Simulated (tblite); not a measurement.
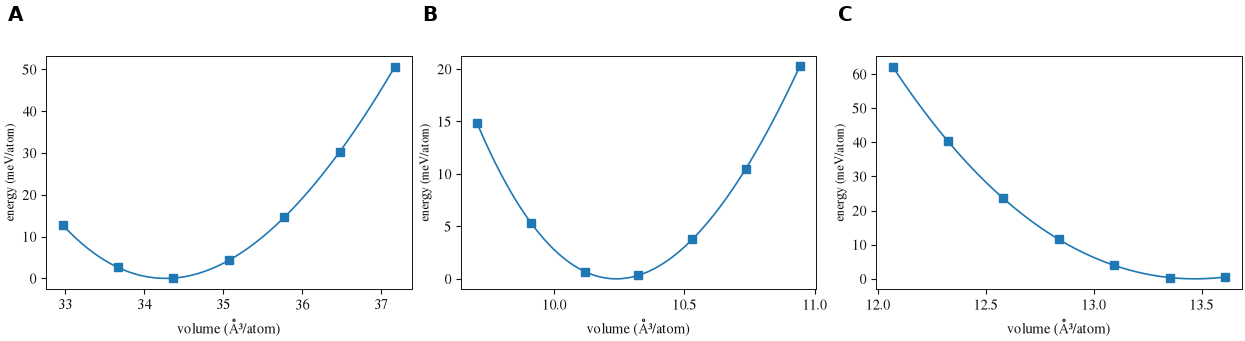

Each panel shows the energy against volume for one of these solids: Bi, R-3m (No. 166); LuC₂, I4/mmm (No. 139); TiO, P-62m (No. 189).

Method: tight-binding or semiempirical theory, no spin polarisation; energies at scaled volumes of the given cell, shape and fractions fixed, counted from the fit's minimum, third-order Birch-Murnaghan fit (tblite 0.8.0). Level: GFN1-xTB.

Which panel belongs to which solid?

Answer. A is Bi (energy from 0.07 meV/atom to 50.68 meV/atom, V0 34.27 Å³/atom, B0 77 GPa); B is TiO (energy from 0.34 meV/atom to 20.24 meV/atom, V0 10.24 Å³/atom, B0 153 GPa); C is LuC₂ (energy from 0.37 meV/atom to 62.18 meV/atom, V0 13.47 Å³/atom, B0 117 GPa).

For Bi, limits of the calculation: gamma point supercell; spin-orbit coupling left out, heavy elements; shape and atomic fractions are frozen while scaling, which makes layered, chain and framework solids too stiff.

For LuC₂, limits of the calculation: gamma point supercell; shape and atomic fractions are frozen while scaling, which makes layered, chain and framework solids too stiff.

For TiO, limits of the calculation: gamma point supercell; shape and atomic fractions are frozen while scaling, which makes layered, chain and framework solids too stiff.

Timing: 24 timed runs behind this took 0.52 to 96 s of wall time each (median 9.6 s), on one thread of Arm Neoverse V1 or Arm Neoverse V2. The hosts were shared with other jobs.
